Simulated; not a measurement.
# 1H-WS₂ monolayer: projected density of states

1H-WS₂ monolayer, with a = 3.098 Å in the plane. An LDA calculation by the program (a plane-wave cutoff of 420 eV and 12 × 12 × 1 k-points). The curves are smoothed (Gaussian, σ = 0.18 eV). Zero is the top of the valence band.

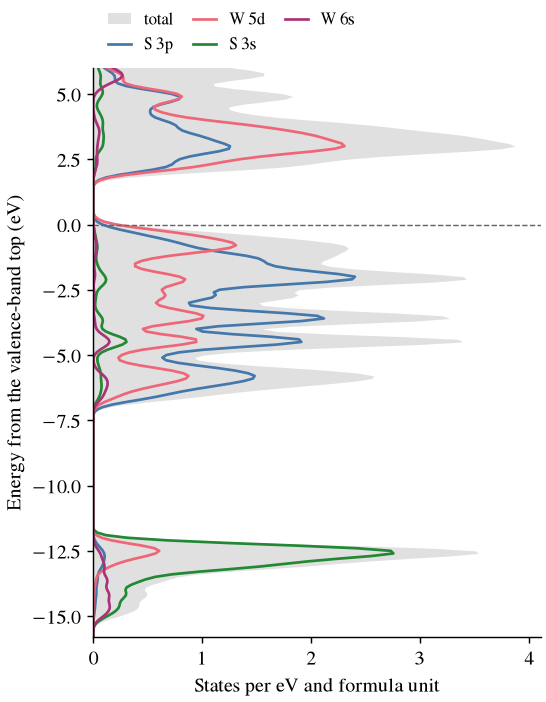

The uppermost 1 eV of the filled states is mainly W 5d (60 %) with S 3p (34 %). Above the gap of 2.0 eV, the first 1.5 eV of empty states are a mix of W 5d (58 %) and S 3p (33 %). Two groups of filled states stand apart in the plot, 5.0 eV from each other: 14 electrons per formula unit between −7.0 and 0.0 eV (S 3p leads) and 4 electrons per formula unit between −15.2 and −12.0 eV (S 3s leads).

LDA as a rule gives too small a gap. Spin–orbit coupling is left out; with W it would split and shift some states.

Cost of the run (SCF, states at listed k-points, fields at the nuclei and DOS, LDA, WS2, 3 atoms, k-mesh 12×12×1, cutoff 420 eV): 4.4 s of wall time on 4 threads of Intel Xeon Platinum 8488C (Sapphire Rapids), shared host.
